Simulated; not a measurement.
# Hf on the Sr site in SrO: how the atoms around it move

Hf on the Sr site in SrO, a crystal with space group Fm3̄m: charge state +1, in a supercell of 54 atoms whose total spin moment was set to 1 μB. The atoms were relaxed with r²SCAN.

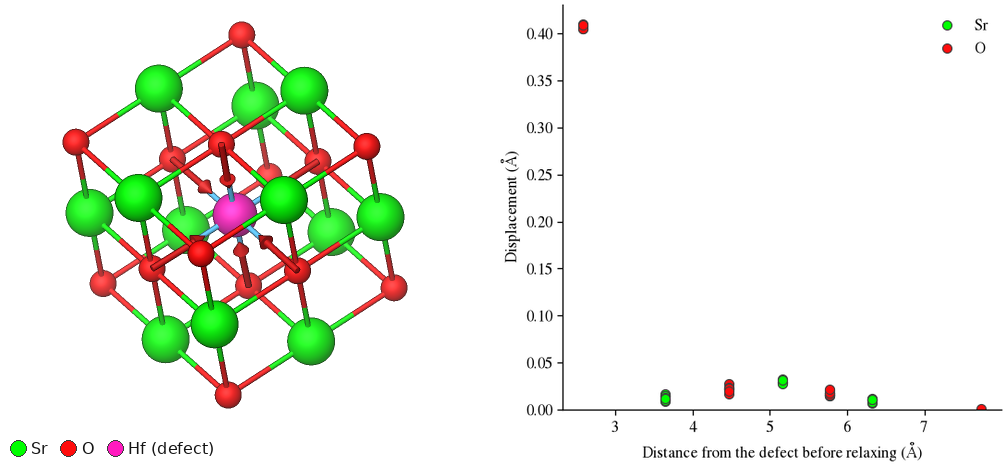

Left: the surroundings of the defect before relaxing, with arrows 4 times as long as the displacements. Right: how far each other atom moves.

The nearest neighbours of the Hf atom are six O. Their distance from it shrinks from 2.58 to 2.17 Å on average. The largest displacement of another atom is 0.41 Å; beyond 5.5 Å, half the shortest distance between a defect and its periodic image, no atom moves by more than 0.03 Å.

Measured cost: 7.9 min on 4 threads of Intel Xeon 6975P-C (Granite Rapids), shared host (relaxation of atoms, r2SCAN, spin-polarised, Sr26HfO27, 54 atoms, charge +1, k-mesh 1×1×1, cutoff 500 eV).
